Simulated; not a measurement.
Below: the site moment of Gd3AlO, space group Pm-3m.

Method: LDA with U = 7.8 eV on Gd f; plane-wave spin-polarised DFT, collinear, default PAW files, self-consistent single point. Run with cutoff 420 eV, 4×8×8 k-mesh, Fermi-Dirac occupations, smearing width 0.1 eV, search for lower states off, initial order antiferro q=(1/2,1/2,1/2) +-+-+-, supercell matrix ([2, 0, 0], [1, 1, 0], [1, 0, 1]), start orbitals atoms, starting moments 7 -7 7 -7 7 -7 0 0 0 0 μB. The program's warnings: filled band counts differ across k points. Functional: LDA with U = 7.8 eV on Gd f. The state is antiferromagnetic and need not be the lowest. The program's own search for lower states was off in the run that this rests on. The 4f shell is half filled, so it carries no orbital moment to first order.

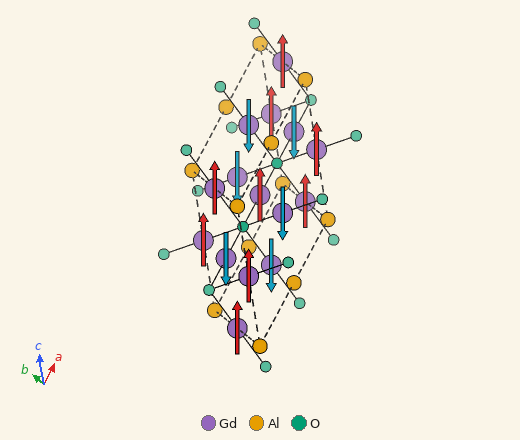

Site moment as arrows, the longest 6.96 μB. Up and down stand for the sign. Arrows give size and sign along the axis of quantisation, drawn up and down the page. The two directions have two colours. Some periodic images of atoms are drawn too.

Question: What does this show?

Of the site moment by atom, the largest in size is 6.96 μB, on Gd1. By Hund's rule a half-filled 4f shell holds seven parallel spins, so Gd carries about 7 μB. Opposed moments of equal size cancel, so the cell has no net moment. Symmetry leaves 3 kinds of site among the 10 atoms, and equivalent atoms carry values of equal size.

Cost of the run (SCF, LDA+U, spin-polarised, Gd3AlO, 10 atoms, k-mesh 4×8×8, cutoff 420 eV): 46 s of wall time on 2 threads of Arm Neoverse V1, shared host.

[Hosts, paths, dates, database ids (printed as entryN), source tags and the programs' standing remarks are cut or masked in the printed files.]

[Where a cell is said to come from a database of computed structures, the database is the Materials Project.]
